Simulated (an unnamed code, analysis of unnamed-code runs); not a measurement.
## V_H in MgH2 (P4_2/mnm), charge 0

One charge state (0) of a vacancy in MgH2 (P4_2/mnm), run in a cell of 72 host atoms with 1 H taken out.

Main program and level: unnamed code; plane-wave PAW DFT, PBE; relaxation and single points of a defect supercell.

**1. The structure**

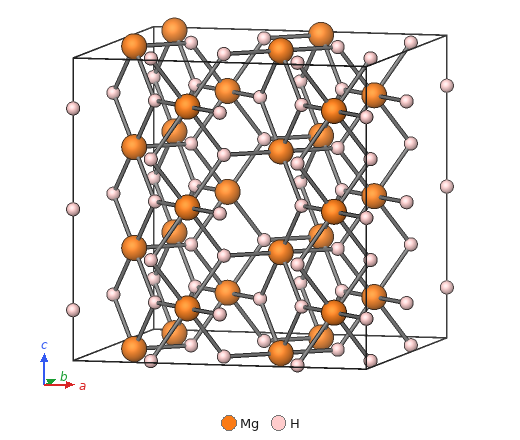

Start, viewed slightly off an axis; magnesium orange, hydrogen pink. Bonds to atoms that aren't drawn are left out. Some periodic images of atoms are drawn too.

The cell holds 71 atoms: 24 Mg and 47 H. Cell: a = 9.032 Å, b = 9.032 Å, c = 9.039 Å, α = 90.0°, β = 90.0°, γ = 90.0°. It derives from MgH2 (space group P4_2/mnm). Nearest the centre at fractional (0.402, 0.598, 0.500): Mg25 at 1.94 Å, Mg67 at 1.96 Å, Mg61 at 1.96 Å, H47 at 2.50 Å, H70 at 2.76 Å, H64 at 2.76 Å, H9 at 2.76 Å, H15 at 2.76 Å.

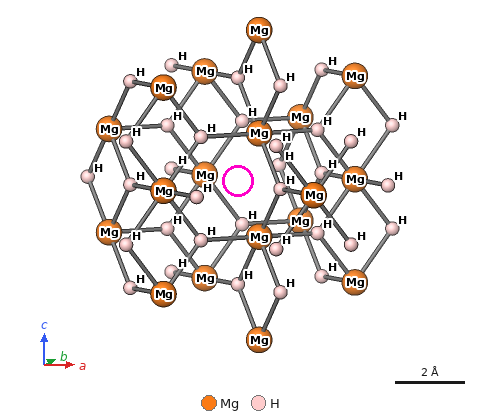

The atoms within 5 Å of the centre. A ring marks the centre wherever it is empty.

Structure file:

```xyz
71
Lattice="9.0325 0.0000 0.0000 0.0000 9.0325 0.0000 0.0000 0.0000 9.0391" Properties=species:S:1:pos:R:3 pbc="T T T"
Mg    2.2581    2.2581    1.5065
Mg    0.0000    0.0000    0.0000
H     3.1418    3.1418    0.0000
H     3.6326    0.8836    1.5065
H     1.3745    1.3745    0.0000
H     0.8836    3.6326    1.5065
Mg    2.2581    2.2581    4.5196
Mg    0.0000    0.0000    3.0130
H     3.1418    3.1418    3.0130
H     3.6326    0.8836    4.5196
H     1.3745    1.3745    3.0130
H     0.8836    3.6326    4.5196
Mg    2.2581    2.2581    7.5326
Mg    0.0000    0.0000    6.0261
H     3.1418    3.1418    6.0261
H     3.6326    0.8836    7.5326
H     1.3745    1.3745    6.0261
H     0.8836    3.6326    7.5326
Mg    2.2581    6.7744    1.5065
Mg    0.0000    4.5162    0.0000
H     3.1418    7.6580    0.0000
H     3.6326    5.3999    1.5065
H     1.3745    5.8907    0.0000
H     0.8836    8.1489    1.5065
Mg    2.2581    6.7744    4.5196
Mg    0.0000    4.5162    3.0130
H     3.1418    7.6580    3.0130
H     1.3745    5.8907    3.0130
H     0.8836    8.1489    4.5196
Mg    2.2581    6.7744    7.5326
Mg    0.0000    4.5162    6.0261
H     3.1418    7.6580    6.0261
H     3.6326    5.3999    7.5326
H     1.3745    5.8907    6.0261
H     0.8836    8.1489    7.5326
Mg    6.7744    2.2581    1.5065
Mg    4.5162    0.0000    0.0000
H     7.6580    3.1418    0.0000
H     8.1489    0.8836    1.5065
H     5.8907    1.3745    0.0000
H     5.3999    3.6326    1.5065
Mg    6.7744    2.2581    4.5196
Mg    4.5162    0.0000    3.0130
H     7.6580    3.1418    3.0130
H     8.1489    0.8836    4.5196
H     5.8907    1.3745    3.0130
H     5.3999    3.6326    4.5196
Mg    6.7744    2.2581    7.5326
Mg    4.5162    0.0000    6.0261
H     7.6580    3.1418    6.0261
H     8.1489    0.8836    7.5326
H     5.8907    1.3745    6.0261
H     5.3999    3.6326    7.5326
Mg    6.7744    6.7744    1.5065
Mg    4.5162    4.5162    0.0000
H     7.6580    7.6580    0.0000
H     8.1489    5.3999    1.5065
H     5.8907    5.8907    0.0000
H     5.3999    8.1489    1.5065
Mg    6.7744    6.7744    4.5196
Mg    4.5162    4.5162    3.0130
H     7.6580    7.6580    3.0130
H     8.1489    5.3999    4.5196
H     5.8907    5.8907    3.0130
H     5.3999    8.1489    4.5196
Mg    6.7744    6.7744    7.5326
Mg    4.5162    4.5162    6.0261
H     7.6580    7.6580    6.0261
H     8.1489    5.3999    7.5326
H     5.8907    5.8907    6.0261
H     5.3999    8.1489    7.5326
```

Known beforehand: the electronic dielectric constant, (4.16, 4.16, 4.21), and the static one, (11.89, 11.89, 8.50), from a response run on this crystal (DFPT, PBEsol) at that run's own cell.

The cell's shortest repeat is 9.0 Å.

The total moment is held at 1 μB.

**2. Relaxation, PBE**

Each atom starts 0.05 Å or so off its site in a random direction: a symmetric start keeps its symmetry, and would miss off-centre moves and Jahn–Teller distortions. Forces are taken at the zone centre alone. The electron count is odd, so at least one spin is unpaired; this run locks the moment at 1 μB.

Input file q0_M1.relax_smeared/input.yaml:

```yaml
crystal:
  lattice:
    - [4.51624632, 0.0, 0.0]
    - [0.0, 4.51624632, 0.0]
    - [0.0, 0.0, 3.01304723]
  atoms:
    - { symbol: Mg, position: [0.5, 0.5, 0.5] }
    - { symbol: Mg, position: [0.0, 0.0, 0.0] }
    - { symbol: H, position: [0.69565655, 0.69565655, 0.0] }
    - { symbol: H, position: [0.80434345, 0.19565655, 0.5] }
    - { symbol: H, position: [0.30434345, 0.30434345, 0.0] }
    - { symbol: H, position: [0.19565655, 0.80434345, 0.5] }
  supercell: [2, 2, 3]
  defects: [{ vacancy: 27 }]
basis:
  ecutwfc: 420
  xc_grid: 2
hamiltonian:
  xc: pbe
kpoints:
  mp_grid: { grid: [1, 1, 1] }
magnetization:
  spin_polarized: true
  initial_magnetization: 1
  spin_locking: { lock_magnetization: hard }
scf:
  occupations: { method: fermi_dirac, width: 0.01 }
  max_iter: 60
output:
  forces: true
  charged_corrections: { epsilon: [4.16, 4.16, 4.21], static_epsilon: [11.89, 11.89, 8.5] }
relax:
  f_tol: 0.01
  max_steps: 80
  random_displacement: { amplitude: 0.05, seed: 7 }
checkpoint:
  write: "../q0_M1.relax_smeared.run"
  compress: false
  write_wavefunctions: true
  write_every: 100000
```

Started as:

```bash
$ dft run input.yaml --threads 4 --pin off --max-ram 7536MiB --backend cpu --events-out ev --progress --plain --runs-dir out
```

Numbers of over 12 decimals in the logs are rounded to 6 here.

The log of the run:

```text
[... repeated set-up lines and file paths are left out, and long positions are rounded to six places ...]
Engine: dft, aarch64-unknown-linux-gnu
Pseudopotentials: kind: paw
Pseudopotential: Mg, paw, valence charge 10, recommended cutoff 420 eV (normal), Mg.paw
Pseudopotential: H, paw, valence charge 1, recommended cutoff 420 eV (normal), H.paw
Functional definition: PBE
  parameter kappa = 0.804
  parameter beta = 0.066725
  exchange = pbe_x(kappa = kappa, mu = beta*pi^2/3)
  correlation = pbe_c(beta = beta)
Crystal: 71 atoms, lattice volume = 737.467 Å³
Basis set: ecut = 420 eV, 14371 PW (Γ), exchange–correlation on 128×128×128 points (8 copies of the dense FFT grid, shifted against one another)
Bands: 215, of which v1, the nominal top of the filled ones, is band 144 counted from 1 (143 counted from 0)
Symmetry: 1 space group operations
k-points: 1
Non-local potential: Mg, projectors of the file, l = 0: 3, l = 1: 2, l = 2: 1
Non-local potential: H, projectors of the file, l = 0: 2, l = 1: 1
PAW form: soft (Blöchl's): semilocal exchange-correlation on the pseudo side does not see the compensation charge
PAW one-centre angular grid: Mg, 110 points (default); XC on 64 Gauss nodes
PAW one-centre angular grid: H, 110 points (default); XC on 64 Gauss nodes
Initial density: superposition of atomic densities (chi_scale 0.1, normalization cell, long waves kept (reshape's long-wave potential 0.02 eV rms))
Starting moments: Σ|m| = 1 μB on 71 of 71 sites
Initial wavefunctions: pseudopotential atomic-orbital guess
Functional: x = pbe(κ = 0.804, μ = 0.219515), c = pbe(β = 0.066725)
SCF iter   1: F=—  HF=-46943.204270 eV  |F-HF|=—  |Δ(HF+E_count)|=         —  Δρ=4.19e-2 (↑4.17e-2 ↓4.19e-2)  dr2=4.62e1  dr2_m=5.10e-2  M=1.000 μB ∫|m|=1.026 μB  β_m=0.30  ethr=3.10e-3  ⟨swp⟩=6.0  Hψ=1922  notcnv=0  defer=30
preconditioner: auto → Resta (q_TF=auto, 2.331 Å⁻¹)  ε∞=2.6  [insulator: Δε(μ)=1.442 eV  Ē_g=10.476 eV  σ=0.010 eV  W_gap=1.00  n_scr=170 (ndim 8)  ℏωp=13.3 eV  f_vac=0.000  D(μ)=0.00/eV (n_scr^D=0)  ε∞_Penn≈2.6]
spin=Collinear: Resta preconditioning applied to the charge; magnetization (m = ρ↑ − ρ↓) channel mixes plain (no charge-response kernel on spin).
SCF iter   2: F=—  HF=-46934.742120 eV  |F-HF|=—  |Δ(HF+E_count)|=    8.46e0  Δρ=2.85e-2 (↑2.82e-2 ↓2.85e-2)  dr2=2.23e1  dr2_m=3.09e-2  M=1.000 μB ∫|m|=1.026 μB  β_m=0.64  ethr=3.10e-3  ⟨swp⟩=2.0  Hψ=547  notcnv=0  defer=129
SCF iter   3: F=—  HF=-46927.398735 eV  |F-HF|=—  |Δ(HF+E_count)|=    7.34e0  Δρ=2.86e-3 (↑2.86e-3 ↓2.78e-3)  dr2=1.04e-1  dr2_m=5.73e-4  M=1.000 μB ∫|m|=1.059 μB  β_m=0.75  ethr=3.10e-3  ⟨swp⟩=4.5  Hψ=514  notcnv=0  defer=131
SCF iter   4: F=—  HF=-46927.497205 eV  |F-HF|=—  |Δ(HF+E_count)|=   9.85e-2  Δρ=7.30e-4 (↑7.30e-4 ↓7.14e-4)  dr2=8.49e-3  dr2_m=2.62e-5  M=1.000 μB ∫|m|=1.064 μB  β_m=0.82  ethr=3.62e-5  ⟨swp⟩=2.0  Hψ=615  notcnv=0  defer=131
SCF iter   5: F=—  HF=-46927.508599 eV  |F-HF|=—  |Δ(HF+E_count)|=   1.14e-2  Δρ=8.22e-5 (↑8.06e-5 ↓8.22e-5)  dr2=2.20e-4  dr2_m=5.90e-7  M=1.000 μB ∫|m|=1.066 μB  β_m=0.86  ethr=2.96e-6  ⟨swp⟩=3.0  Hψ=566  notcnv=0  defer=131
SCF iter   6: F=—  HF=-46927.509369 eV  |F-HF|=—  |Δ(HF+E_count)|=   7.70e-4  Δρ=2.69e-5 (↑2.59e-5 ↓2.69e-5)  dr2=2.78e-5  dr2_m=1.66e-7  M=1.000 μB ∫|m|=1.066 μB  β_m=0.93  ethr=7.67e-8  ⟨swp⟩=2.0  Hψ=546  notcnv=0  defer=131
SCF iter   7: F=-46927.509404 eV  HF=-46927.509404 eV  |F-HF|=3.31e-9  |Δ(HF+E_count)|=   3.46e-5  Δρ=5.24e-6 (↑5.23e-6 ↓5.24e-6)  dr2=9.23e-7  dr2_m=2.32e-9  M=1.000 μB ∫|m|=1.066 μB  ethr=8.71e-10  ⟨swp⟩=2.5  Hψ=1121  notcnv=0
SCF 1 converged in 7 iterations: F = -46927.509404 eV  dr2 = 9.23e-7
  greatest PAW one-centre occupation: 1.000 electrons in one spin orbital (limit 2), on the Mg atom at site 12 (counted from 0), in its partial waves of l = 0
relax step   1: F+E_penalty+E_count = -46927.50940358 eV  Δ(F+E_penalty+E_count) = +0.000e0 eV  max|allowed force component| = 5.802e-1 eV/Å  Δτ_max = 0.0000 Å  (7 SCF iters, dr2 threshold 2.50e-6 eV, accepted)
[... the SCF cycles and remarks between the steps are left out from here to the last step ...]
relax step   2: F+E_penalty+E_count = -46927.63927584 eV  Δ(F+E_penalty+E_count) = -1.299e-1 eV  max|allowed force component| = 4.501e-1 eV/Å  Δτ_max = 0.1421 Å  (5 SCF iters, dr2 threshold 2.10e-5 eV, accepted)
relax step   3: F+E_penalty+E_count = -46927.94551098 eV  Δ(F+E_penalty+E_count) = -3.062e-1 eV  max|allowed force component| = 1.850e-2 eV/Å  Δτ_max = 0.0909 Å  (5 SCF iters, dr2 threshold 1.27e-5 eV, accepted)
relax step   4: F+E_penalty+E_count = -46927.94551152 eV  Δ(F+E_penalty+E_count) = -5.390e-7 eV  max|allowed force component| = 1.883e-2 eV/Å  Δτ_max = 0.0000 Å  (3 SCF iters, accepted)
SCF iter   1: F=—  HF=-46927.946647 eV  |F-HF|=—  |Δ(HF+E_count)|=         —  Δρ=3.02e-4 (↑3.02e-4 ↓2.98e-4)  dr2=1.99e-3  dr2_m=2.21e-6  M=1.000 μB ∫|m|=1.066 μB  β_m=0.30  ethr=7.96e-6  ⟨swp⟩=5.5  Hψ=1022  notcnv=0  defer=127
SCF iter   2: F=—  HF=-46927.946441 eV  |F-HF|=—  |Δ(HF+E_count)|=   2.06e-4  Δρ=2.16e-4 (↑2.16e-4 ↓2.14e-4)  dr2=1.03e-3  dr2_m=1.22e-6  M=1.000 μB ∫|m|=1.066 μB  β_m=0.65  ethr=6.92e-7  ⟨swp⟩=1.0  Hψ=496  notcnv=0  defer=127
SCF iter   3: F=—  HF=-46927.946246 eV  |F-HF|=—  |Δ(HF+E_count)|=   1.96e-4  Δρ=1.27e-5 (↑1.27e-5 ↓1.19e-5)  dr2=4.67e-6  dr2_m=3.08e-8  M=1.000 μB ∫|m|=1.066 μB  β_m=0.82  ethr=3.60e-7  ⟨swp⟩=2.0  Hψ=399  notcnv=0  defer=127
SCF iter   4: F=—  HF=-46927.946658 eV  |F-HF|=—  |Δ(HF+E_count)|=   4.12e-4  Δρ=3.45e-6 (↑3.38e-6 ↓3.45e-6)  dr2=3.53e-7  dr2_m=9.69e-10  M=1.000 μB ∫|m|=1.066 μB  β_m=0.91  ethr=1.63e-9  ⟨swp⟩=2.0  Hψ=522  notcnv=0  defer=127
SCF iter   5: F=-46927.946658 eV  HF=-46927.946658 eV  |F-HF|=6.69e-9  |Δ(HF+E_count)|=   1.90e-7  Δρ=5.27e-7 (↑4.88e-7 ↓5.27e-7)  dr2=6.89e-9  dr2_m=1.09e-10  M=1.000 μB ∫|m|=1.066 μB  ethr=3.48e-11  ⟨swp⟩=3.0  Hψ=1012  notcnv=0
SCF 5 converged in 5 iterations: F = -46927.946658 eV  dr2 = 6.89e-9
relax step   5: F+E_penalty+E_count = -46927.94665825 eV  Δ(F+E_penalty+E_count) = -1.147e-3 eV  max|allowed force component| = 2.432e-3 eV/Å  Δτ_max = 0.0092 Å  (5 SCF iters, accepted)
NSCF: frozen V_eff on 1 k-points
the band table was solved once a step of the walk had ended and its energy, with any forces and stress, was formed, with the checks that follow a solve (1956 applications of the Hamiltonian). They found nothing against the state; [...]
SCF converged after 5 iterations
Magnetization: 1.0000 μB (144.0000 up, 143.0000 down)
Absolute magnetization: 1.0653 μB (∫|ρ↑−ρ↓|, with the PAW one-centre terms)
Spin contamination: 0.0022 ħ² per cell (⟨S²⟩ above its minimum at these occupations)
Per-site moments (μB) at R_I (Å): [(0.000933571, 0.802343), (0.000395893, 0.801301), (0.00205691, 0.804407), [... 68 left out ...]
Free energy (F): -46927.946658 eV
Harris-Foulkes:  -46927.946658 eV  (|F-HF|=6.69e-9)
Internal energy: -46927.946658 eV  (E = F + TS)
E sigma→0 (E₀):  -46927.946658 eV
Fermi energy:    4.752534 (↑ 5.339198, ↓ 3.396659) eV
--- Per-component energies (eV) ---
  E_band       = -9029.791342
  E_kinetic    = 2485.111184
  E_local      = -41458.397134  (includes V_loc(G=0)·N_el)
  E_nonlocal   = 2350.156376
  E_hartree    = 14876.210709
  E_xc         = -1132.110098
  E_vxc        = -1461.015099  (∫ρ·V_xc dr)
  E_paw        = -7039.537405  (= ΣΔE_a)
  E_vpaw       = -698.005275  (= ΣTr[D̂ρ^β])
  E_aug_tail   = -0.062194  (compensation charges beyond the density's cutoff)
  E_ewald      = -17009.318096
  E_smearing   = -0.000000  (= −TS)
  E_closure    = 0.000000  (closes the sum)
  Σ components = -46927.946658   (vs F -46927.946658, Δ=0.00e0)
--- Forces (eV/Å), atoms counted from 1 ---
  atom   1  Mg     0.00087745     0.00058665     0.00068150
  atom   2  Mg     0.00013100     0.00002756     0.00028782
  [... 6 atoms left out ...]
  atom   9  H     -0.00093991    -0.00235283    -0.00085696
  [... 5 atoms left out ...]
  atom  15  H     -0.00026449    -0.00188230     0.00097042
  [... 9 atoms left out ...]
  atom  25  Mg     0.00229743    -0.00243204    -0.00039396
  [... 2 atoms left out ...]
  atom  28  H     -0.00131356    -0.00001797    -0.00078220
  [... 5 atoms left out ...]
  atom  34  H     -0.00079910     0.00048200     0.00039813
  [... 12 atoms left out ...]
  atom  47  H      0.00186119    -0.00221089     0.00019258
  [... 13 atoms left out ...]
  atom  61  Mg    -0.00132063     0.00153529     0.00237066
  [... 2 atoms left out ...]
  atom  64  H      0.00163155     0.00045155    -0.00047587
  [... 2 atoms left out ...]
  atom  67  Mg    -0.00118213     0.00075234    -0.00234195
  [... 2 atoms left out ...]
  atom  70  H      0.00126123     0.00040668     0.00114822
  [... 1 atom left out ...]
  max |Σ_I F_I| component: 8.59e-6 eV/Å
--- Band table (eV) ---
  k-point 0 ↑: bands = ["-71.8870", "-71.8519", "-71.8509", "-71.8110", [... 207 left out ...] "13.5366", "13.5397", "13.6537", "13.8397"]
  k-point 0 ↓: bands = ["-71.8673", "-71.8314", "-71.8305", "-71.8078", [... 207 left out ...] "13.5597", "13.5877", "13.7010", "13.8661"]
--- Relaxed structure (5 steps of the walk, 5 accepted, 0 SCFs on fresh bases) ---
  F+E_penalty+E_count = -46927.94665825 eV   max|allowed force component| = 2.432e-3 eV/Å
  atoms:
    - { symbol: Mg, position: [0.249751, 0.249080, 0.166510] }
    - { symbol: Mg, position: [0.000821, -0.000990, -5.750074297066836e-5] }
    [... 6 atoms left out ...]
    - { symbol: H, position: [0.347024, 0.348228, 0.332831] }
    [... 5 atoms left out ...]
    - { symbol: H, position: [0.347001, 0.348223, 0.667057] }
    [... 9 atoms left out ...]
    - { symbol: Mg, position: [0.250098, 0.749746, 0.499967] }
    [... 2 atoms left out ...]
    - { symbol: H, position: [0.153487, 0.650995, 0.333744] }
    [... 5 atoms left out ...]
    - { symbol: H, position: [0.153433, 0.651021, 0.666191] }
    [... 12 atoms left out ...]
    - { symbol: H, position: [0.596414, 0.403488, 0.499941] }
    [... 13 atoms left out ...]
    - { symbol: Mg, position: [0.500771, 0.499085, 0.331400] }
    [... 2 atoms left out ...]
    - { symbol: H, position: [0.651627, 0.652843, 0.332813] }
    [... 2 atoms left out ...]
    - { symbol: Mg, position: [0.500735, 0.499127, 0.668450] }
    [... 2 atoms left out ...]
    - { symbol: H, position: [0.651642, 0.652844, 0.667030] }
    [... 1 atom left out ...]
```

Elapsed: 32 s, on 4 threads of Arm Neoverse V1, shared host; peak memory 1.2 GiB.

Step by step:

```tsv
step	energy less that of the first step (eV)	largest force component (eV/Å)
1	0.0000	0.5802
2	-0.1299	0.4501
3	-0.4361	0.0185
4	-0.4361	0.0188
5	-0.4373	0.0024
```

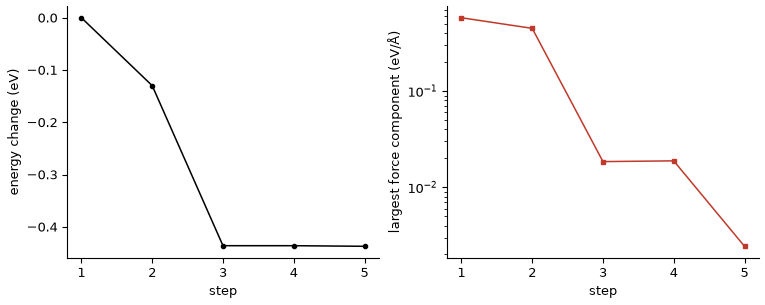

Energy and largest force along the relaxation.

The atoms that moved most (Å, from the sites as typed, ahead of the random displacement, the mean shift of all atoms taken out):

```tsv
atom	dx	dy	dz	length
H47	-0.015	0.016	0.000	0.022
Mg61	0.005	-0.004	-0.017	0.018
Mg67	0.004	-0.004	0.017	0.018
H65	0.005	0.016	0.000	0.016
H12	-0.015	-0.004	0.000	0.016
Mg7	-0.001	0.013	0.000	0.013
Mg60	-0.013	0.001	0.000	0.013
H64	-0.007	0.010	-0.004	0.013
```

The largest force component ends at 0.0024 eV/Å, within the tolerance of 0.01 eV/Å. The energy fell by 0.44 eV, counted from the randomly displaced start.

The atoms nearest to the centre after the run:

```tsv
atom	distance (Å)
Mg25	1.942
Mg67	1.976
Mg61	1.978
H47	2.482
H32	2.744
H27	2.744
H28	2.745
H34	2.745
H70	2.758
H64	2.758
H15	2.759
H9	2.759
```

(Continued in part 2 of 2.)

[Logs are printed without paths, hosts, clocks, repeated set-up lines and the standing remarks that a program may print on its own settings, such as how far it seeks lower states.]

[Hosts, paths, dates, database ids (printed as entryN), source tags and the programs' standing remarks are cut or masked in the printed files.]

[A defect's name tells the site on which it was built; relaxed atoms can leave that site.]

[For some hosts the program warned that the k-mesh of the response run may be too coarse for force constants and the static dielectric constant; such warnings are not shown here.]
